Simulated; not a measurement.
# The band structure of NaI

NaI, tetragonal, space group I4₁/amd (No. 141), a = 4.301 Å and c = 14.455 Å. The plot shows bands calculated with the r²SCAN functional (a plane-wave cutoff of 500 eV and 10 × 10 × 10 k-points). Dots are the computed points. Zero is the top of the valence band.

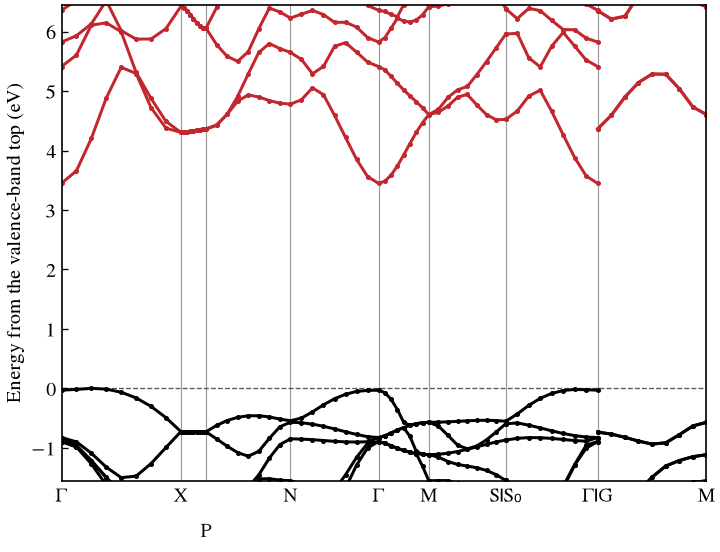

On the lines shown, the highest filled state is between Γ and X (about 25 % of the way from Γ), the lowest empty one at Γ. The gap between them is 3.45 eV and indirect; the smallest vertical gap is 3.48 eV, at Γ. Spin–orbit coupling is left out; with I in the crystal it would split and shift some of these bands, gaps included. NaI normally takes another structure (Fm3̄m).

Measured cost of the runs behind these results (r2SCAN, NaI, 4 atoms, k-mesh 10×10×10, cutoff 500 eV), all on 2 threads of Intel Xeon 6975P-C (Granite Rapids), shared host:

| run | dense mesh | wall time |
| --- | --- | --- |
| SCF | – | 13 s |
| SCF, dense-mesh levels and bands, from a saved state | 16×16×16 | 35 s |
